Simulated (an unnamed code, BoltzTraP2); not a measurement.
**BAs: gap and masses at several levels of theory**

Aim: how much do the gap and the masses of BAs depend on the level of theory, and what does each level cost?

Main program and level: unnamed code; DFT LDA, scalar-relativistic, plane waves, PAW, in the first sound run; inputs show where later runs differ.

**What experiment says.**

“Optical properties of cubic boron arsenide” (2019, arxiv:1911.04914) reports for BAs, zinc blende, by spectroscopic ellipsometry (CVT-grown opaque bulk crystals, 300 K): band gap (direct gap from square of absorption coefficient, average of two …) about 4.12 eV [Extrapolated from square of absorption coefficient from ellipsometry; average of two …].

Most raw output is cut from this account.

**1. Starting point**

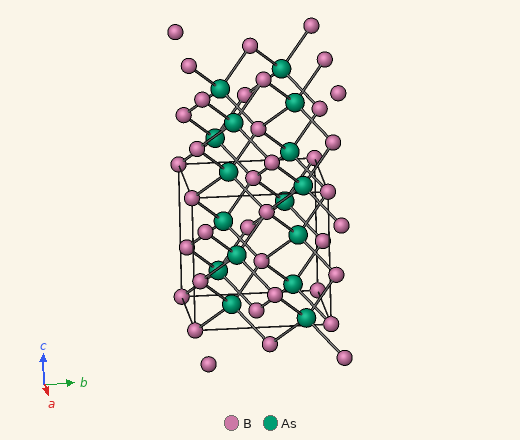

Start, viewed slightly off an axis; boron pink, arsenic teal. 2×1×2 cells are drawn. This picture shows the conventional cell, with its axes. Bonds to atoms that aren't drawn are left out. Some periodic images of atoms are drawn too.

**2. The cell as tabulated**

The cell keeps its given size, so that the results do not carry the functional's error in volume. Symmetry or small forces leave the ions in place.

The input, input.yaml:

```yaml
crystal:
  lattice:
    - [0.0, 2.3885, 2.3885]
    - [2.3885, 0.0, 2.3885]
    - [2.3885, 2.3885, 0.0]
  atoms:
    - { symbol: B, position: [0.0, 0.0, 0.0] }
    - { symbol: As, position: [0.75, 0.75, 0.75] }
kpoints:
  mp_grid: { grid: [10, 10, 10] }
hamiltonian:
  xc: lda
scf:
  occupations: { method: gaussian, width: 0.02 }
output:
  forces: true
  stress: true
  eigenvalues: true
  populations: true
```

Command:

```sh
$ dft run input.yaml --threads 4 --pin off --max-ram 9216MiB --backend cpu --events-out ev --progress --plain --runs-dir out
```

Wall time 0.74 s (4 threads of Arm Neoverse V1, shared host); peak memory 0.3 GiB; 2.2 s of CPU time.

Numbers from this step:

| Item | Value |
| --- | --- |
| free energy | -4923.5192 eV |
| pressure | -3.928 GPa |
| energy per atom | -2461.7596 eV |
| volume per atom | 13.63 Å³ |
| VBM k | 0, 0, 0 |
| CBM k | 0, 0.4, 0.4 |
| gap on the ground-state mesh | 1.129 eV |
| direct gap on the ground-state mesh | 3.253 eV |

At this level the gap is 1.13 eV on the k-mesh of the self-consistent run, which can miss the band edges.

**3. Curvature at the band edges**

Central differences along 13 directions give the curvature at each extremum. Two step lengths are used, which the caption names.

input.yaml, the sections that differ from step 2:

```yaml
scf:
  occupations: { method: gaussian, width: 0.01 }
  n_extra_bands: 8
output:
  eigenvalues: true
  eigenstates:
    kpoints:
      - [0.0, 0.400286844, 0.400286844]
      - [0.0, 0.403327977, 0.403327977]
      - [0.003041133, 0.400286844, 0.403327977]
      - [0.003041133, 0.403327977, 0.400286844]
      - [0.002150406, 0.40243725, 0.404587655]
      - [-0.002150406, 0.40243725, 0.400286844]
      - [0.002150406, 0.404587655, 0.40243725]
      - [-0.002150406, 0.400286844, 0.40243725]
      [... 98 more points cut here ...]
checkpoint:
  read: start.run
  write: ck
  compress: false
  write_wavefunctions: false
  write_every: 100000
# crystal, kpoints, hamiltonian: as in step 2
```

It took 1.4 s on 4 threads; peak memory 0.29 GiB.

Numbers from this step:

| Item | Value |
| --- | --- |
| gap | 1.129 eV |
| least direct gap at the extrema | 3.253 eV |

Principal masses from central differences at 0.008 and 0.03 1/Å; none where several bands meet, where no mass tensor could be fitted or where the gap at the point is too small for a parabola. Band extrema:

| band | point | k1 | k2 | k3 | valleys in the zone | degeneracy | E - E_VBM (eV) | direct gap there (eV) | m1 (m_e) | m2 (m_e) | m3 (m_e) | DOS mass of one valley (m_e) | conductivity mass (m_e) | non-parabolicity (1/eV) |
| --- | --- | --- | --- | --- | --- | --- | --- | --- | --- | --- | --- | --- | --- | --- |
| conduction | Γ-X 0.80 | 0 | 0.4003 | 0.4003 | 6 | 1 | 1.129 | 4.974 | 0.214 | 0.214 | 1.11 | 0.371 | 0.293 | - |
| valence | Γ | 0 | 0 | 0 | 1 | 3 | 0 | 3.253 | - | - | - | - | - | - |

The refined gap is 1.129 eV, within a few meV of the value on the ground-state mesh. The valence top is threefold here, which spin–orbit coupling would split.

**4. Self-consistent run, PBE**

This step: DFT PBE, scalar-relativistic, plane waves, PAW (unnamed code).

input.yaml, the sections that differ from step 3:

```yaml
hamiltonian:
  xc: pbe
scf:
  occupations: { method: gaussian, width: 0.01 }
output:
  forces: true
  stress: true
  eigenvalues: true
  populations: true
# crystal, kpoints: as in step 3
# checkpoint: removed
```

The job ended after 0.73 s (4 threads; peak memory 0.31 GiB).

Numbers from this step:

| Item | Value |
| --- | --- |
| free energy | -5012.1003 eV |
| pressure | 2.769 GPa |
| energy per atom | -2506.0501 eV |
| gap on the ground-state mesh | 1.184 eV |
| direct gap on the ground-state mesh | 3.281 eV |

Against step 2 (now PBE and smearing width 0.01 eV), the gap on the ground-state mesh goes from 1.13 to 1.18 eV.

**5. Effective masses, PBE**

input.yaml, the sections that differ from step 4:

```yaml
scf:
  occupations: { method: gaussian, width: 0.01 }
  n_extra_bands: 8
output:
  eigenvalues: true
  eigenstates:
    kpoints:
      - [0.0, 0.399033025, 0.399033025]
      - [0.0, 0.402074158, 0.402074158]
      - [0.003041133, 0.399033025, 0.402074158]
      - [0.003041133, 0.402074158, 0.399033025]
      - [0.002150406, 0.401183431, 0.403333836]
      - [-0.002150406, 0.401183431, 0.399033025]
      - [0.002150406, 0.403333836, 0.401183431]
      - [-0.002150406, 0.399033025, 0.401183431]
      [... 98 more points cut here ...]
checkpoint:
  read: start.run
  write: ck
  compress: false
  write_wavefunctions: false
  write_every: 100000
# crystal, kpoints, hamiltonian: as in step 4
```

It took 1.4 s on 4 threads; peak memory 0.29 GiB; 4.7 s of CPU time.

This step gave:

| Quantity | Value |
| --- | --- |
| gap | 1.184 eV |
| least direct gap at the extrema | 3.281 eV |

Principal masses from central differences at 0.008 and 0.03 1/Å; none where several bands meet, where no mass tensor could be fitted or where the gap at the point is too small for a parabola. Band extrema:

```csv
band,point,k1,k2,k3,valleys in the zone,degeneracy,E - E_VBM (eV),direct gap there (eV),m1 (m_e),m2 (m_e),m3 (m_e),DOS mass of one valley (m_e),conductivity mass (m_e),non-parabolicity (1/eV)
conduction,Γ-X 0.80,0,0.399,0.399,6,1,1.184,5.029,0.215,0.215,1.1,0.37,0.294,-
valence,Γ,0,0,0,1,3,0,3.281,-,-,-,-,-,-
```

The gap goes from 1.13 eV at the first level to 1.18 eV.

**6. Self-consistent run, PBEsol**

The same cell under PBEsol, so that only the level of theory changes.

This step: DFT PBEsol, scalar-relativistic, plane waves, PAW (unnamed code).

input.yaml, the sections that differ from step 5:

```yaml
hamiltonian:
  xc: pbesol
scf:
  occupations: { method: gaussian, width: 0.01 }
output:
  forces: true
  stress: true
  eigenvalues: true
  populations: true
# crystal, kpoints: as in step 5
# checkpoint: removed
```

It took 0.74 s on 4 threads; peak memory 0.31 GiB.

This step gave:

| Quantity | Value |
| --- | --- |
| free energy | -4965.7670 eV |
| pressure | -0.7971 GPa |
| energy per atom | -2482.8835 eV |
| gap on the ground-state mesh | 1.085 eV |
| direct gap on the ground-state mesh | 3.244 eV |

Against step 4 (now PBEsol), the gap on the ground-state mesh goes from 1.18 to 1.09 eV and the direct gap on the ground-state mesh goes from 3.28 eV to 3.24 eV.

**7. Effective masses, PBEsol**

input.yaml, the sections that differ from step 6:

```yaml
scf:
  occupations: { method: gaussian, width: 0.01 }
  n_extra_bands: 8
output:
  eigenvalues: true
  eigenstates:
    kpoints:
      - [0.0, 0.401218405, 0.401218405]
      - [0.0, 0.404259537, 0.404259537]
      - [0.003041133, 0.401218405, 0.404259537]
      - [0.003041133, 0.404259537, 0.401218405]
      - [0.002150406, 0.40336881, 0.405519216]
      - [-0.002150406, 0.40336881, 0.401218405]
      - [0.002150406, 0.405519216, 0.40336881]
      - [-0.002150406, 0.401218405, 0.40336881]
      [... 98 more points cut here ...]
checkpoint:
  read: start.run
  write: ck
  compress: false
  write_wavefunctions: false
  write_every: 100000
# crystal, kpoints, hamiltonian: as in step 6
```

Elapsed: 1.4 s, on 4 threads; peak memory 0.3 GiB.

This step gave:

* gap: 1.085 eV
* least direct gap at the extrema: 3.244 eV

Principal masses from central differences at 0.008 and 0.03 1/Å; none where several bands meet, where no mass tensor could be fitted or where the gap at the point is too small for a parabola. Band extrema:

| band | point | k1 | k2 | k3 | valleys in the zone | degeneracy | E - E_VBM (eV) | direct gap there (eV) | m1 (m_e) | m2 (m_e) | m3 (m_e) | DOS mass of one valley (m_e) | conductivity mass (m_e) | non-parabolicity (1/eV) |
| --- | --- | --- | --- | --- | --- | --- | --- | --- | --- | --- | --- | --- | --- | --- |
| conduction | Γ-X 0.80 | 0 | 0.4012 | 0.4012 | 6 | 1 | 1.085 | 4.961 | 0.212 | 0.212 | 1.09 | 0.366 | 0.29 | - |
| valence | Γ | 0 | 0 | 0 | 1 | 3 | 0 | 3.244 | - | - | - | - | - | - |

The gap goes from 1.13 eV at the first level to 1.08 eV.

**8. Self-consistent run, r2SCAN**

The same cell under r2SCAN, with the cutoff that its files recommend.

This step: DFT r2SCAN, scalar-relativistic, plane waves, PAW (unnamed code).

input.yaml, the sections that differ from step 7:

```yaml
hamiltonian:
  xc: r2scan
scf:
  occupations: { method: gaussian, width: 0.01 }
output:
  forces: true
  stress: true
  eigenvalues: true
  populations: true
# crystal, kpoints: as in step 7
# checkpoint: removed
```

It took 1.6 s on 4 threads; peak memory 0.38 GiB.

This step gave:

| Quantity | Value |
| --- | --- |
| free energy | -5021.3415 eV |
| pressure | 0.6110 GPa |
| energy per atom | -2510.6707 eV |
| gap on the ground-state mesh | 1.370 eV |
| direct gap on the ground-state mesh | 3.442 eV |

Against step 6 (now r2SCAN and cutoff 500 eV), the gap on the ground-state mesh goes from 1.09 to 1.37 eV and the direct gap on the ground-state mesh goes from 3.24 eV to 3.44 eV. The first move goes the expected way: in the generalised Kohn-Sham scheme the meta-GGA's τ-dependent potential widens gaps.

**9. Curvature at the band edges, r2SCAN**

input.yaml, the sections that differ from step 8:

```yaml
scf:
  occupations: { method: gaussian, width: 0.01 }
  n_extra_bands: 8
output:
  eigenvalues: true
  eigenstates:
    kpoints:
      - [0.0, 0.396974574, 0.396974574]
      - [0.0, 0.400015707, 0.400015707]
      - [0.003041133, 0.396974574, 0.400015707]
      - [0.003041133, 0.400015707, 0.396974574]
      - [0.002150406, 0.399124979, 0.401275385]
      - [-0.002150406, 0.399124979, 0.396974574]
      - [0.002150406, 0.401275385, 0.399124979]
      - [-0.002150406, 0.396974574, 0.399124979]
      [... 98 more points cut here ...]
checkpoint:
  read: start.run
  write: ck
  compress: false
  write_wavefunctions: false
  write_every: 100000
# crystal, kpoints, hamiltonian: as in step 8
```

The job ended after 2.8 s (4 threads; peak memory 0.35 GiB; 10 s of CPU time).

This step gave:

```yaml
gap: 1.370 eV
least_direct_gap_at_the_extrema: 3.442 eV
```

Principal masses from central differences at 0.008 and 0.03 1/Å; none where several bands meet, where no mass tensor could be fitted or where the gap at the point is too small for a parabola. Band extrema:

| band | point | k1 | k2 | k3 | valleys in the zone | degeneracy | E - E_VBM (eV) | direct gap there (eV) | m1 (m_e) | m2 (m_e) | m3 (m_e) | DOS mass of one valley (m_e) | conductivity mass (m_e) | non-parabolicity (1/eV) |
| --- | --- | --- | --- | --- | --- | --- | --- | --- | --- | --- | --- | --- | --- | --- |
| conduction | Γ-X 0.79 | 0 | 0.397 | 0.397 | 6 | 1 | 1.37 | 5.431 | 0.208 | 0.208 | 1.07 | 0.359 | 0.284 | - |
| valence | Γ | 0 | 0 | 0 | 1 | 3 | 0 | 3.442 | - | - | - | - | - | - |

The gap goes from 1.13 eV at the first level to 1.37 eV.

**10. Ground state, LDA with spin–orbit coupling**

This step: DFT LDA, spin-orbit coupling, plane waves, PAW (unnamed code).

input.yaml, the sections that differ from step 9:

```yaml
hamiltonian:
  xc: lda
  pseudopotentials: { kind: paw_fr }
scf:
  occupations: { method: gaussian, width: 0.01 }
output:
  forces: true
  stress: true
  eigenvalues: true
  populations: true
magnetization:
  noncollinear: true
  spin_orbit: true
# crystal, kpoints: as in step 9
# checkpoint: removed
```

Run time: 2.5 s. Hardware: 4 threads; peak memory 0.43 GiB; 8.7 s of CPU time.

Numbers from this step:

- free energy: -4923.6355 eV
- pressure: -3.938 GPa
- energy per atom: -2461.8177 eV
- gap on the ground-state mesh: 1.062 eV
- direct gap on the ground-state mesh: 3.042 eV

Between step 4 and this run (LDA spin-orbit) the value for the gap on the ground-state mesh moves from 1.18 eV to 1.06 eV.

**11. Effective masses, LDA with spin–orbit coupling**

input.yaml, the sections that differ from step 10:

```yaml
scf:
  occupations: { method: gaussian, width: 0.01 }
  n_extra_bands: 16
output:
  eigenvalues: true
  eigenstates:
    kpoints:
      - [0.0, 0.400168686, 0.400168686]
      - [0.0, 0.403209819, 0.403209819]
      - [0.003041133, 0.400168686, 0.403209819]
      - [0.003041133, 0.403209819, 0.400168686]
      - [0.002150406, 0.402319092, 0.404469497]
      - [-0.002150406, 0.402319092, 0.400168686]
      - [0.002150406, 0.404469497, 0.402319092]
      - [-0.002150406, 0.400168686, 0.402319092]
      [... 98 more points cut here ...]
checkpoint:
  read: start.run
  write: ck
  compress: false
  write_wavefunctions: false
  write_every: 100000
# crystal, kpoints, hamiltonian, magnetization: as in step 10
```

Wall time 6.2 s (4 threads); peak memory 0.43 GiB.

This step gave:

- gap: 1.062 eV
- valence splittings: 0.218 eV below the top, at the valence-band maximum
- split-off energy at Γ: 0.218 eV
- least direct gap at the extrema: 3.042 eV

Principal masses from central differences at 0.008 and 0.03 1/Å; none where several bands meet, where no mass tensor could be fitted or where the gap at the point is too small for a parabola. Band extrema:

| band | point | k1 | k2 | k3 | valleys in the zone | degeneracy | E - E_VBM (eV) | direct gap there (eV) | m1 (m_e) | m2 (m_e) | m3 (m_e) | DOS mass of one valley (m_e) | conductivity mass (m_e) | non-parabolicity (1/eV) |
| --- | --- | --- | --- | --- | --- | --- | --- | --- | --- | --- | --- | --- | --- | --- |
| conduction | Γ-X 0.80 | 0 | 0.4002 | 0.4002 | 6 | 2 | 1.062 | 4.907 | 0.214 | 0.214 | 1.11 | 0.371 | 0.293 | - |
| valence | Γ | 0 | 0 | 0 | 1 | 4 | 0 | 3.042 | - | - | - | - | - | - |

The gap goes from 1.13 eV at the first level to 1.06 eV, with spin–orbit coupling as the only change.

(Continued in part 2 of 2.)

[Launcher and loader lines and one remark on files are left out of these logs.]

[Logs are printed without paths, hosts, clocks, repeated set-up lines and the standing remarks that a program may print on its own settings, such as how far it seeks lower states.]

[Hosts, paths, dates, database ids (printed as entryN), source tags and the programs' standing remarks are cut or masked in the printed files.]
